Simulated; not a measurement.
# Magnetic order in a calculation of EuNi₂As₂

EuNi₂As₂ (space group I4/mmm, No. 139). Collinear spins, LDA+U. Red arrows stand for moments up, blue ones for moments down; the arrows' direction in space is only a way to draw them. Other atoms are drawn small. Thin lines mark a cell that repeats in the calculation.

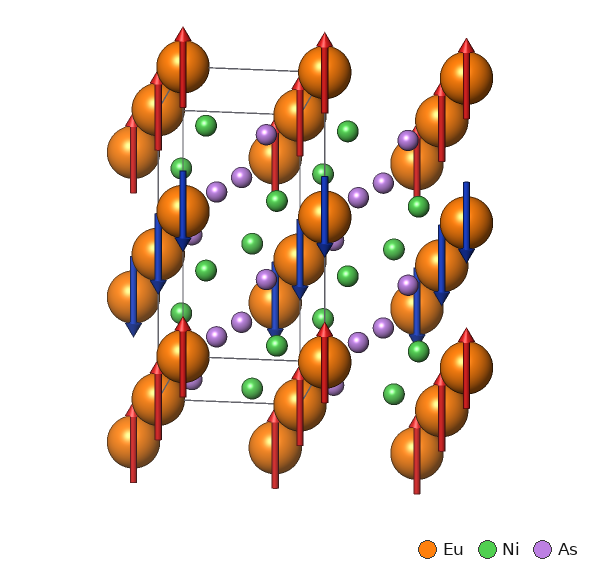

The Eu atoms carry 6.88 μB each, as the program attributes them to the atoms. Counted once each, as many moments point up as down, so the order is antiferromagnetic; the picture shows some atoms more than once. Seen from any one Eu atom, of the 4 Eu at 4.09 Å, 2 are parallel and 2 antiparallel; all four Eu at 5.78 Å are antiparallel; of the 8 Eu at 5.83 Å, 4 are parallel and 4 antiparallel. Whether this order is the lowest in energy takes runs of other orders to tell.

Cost of the run (SCF, LDA+U, spin-polarised, EuNi2As2, 10 atoms, k-mesh 14×7×14, cutoff 420 eV): 3.4 min of wall time on 4 threads of Arm Neoverse V2, shared host.
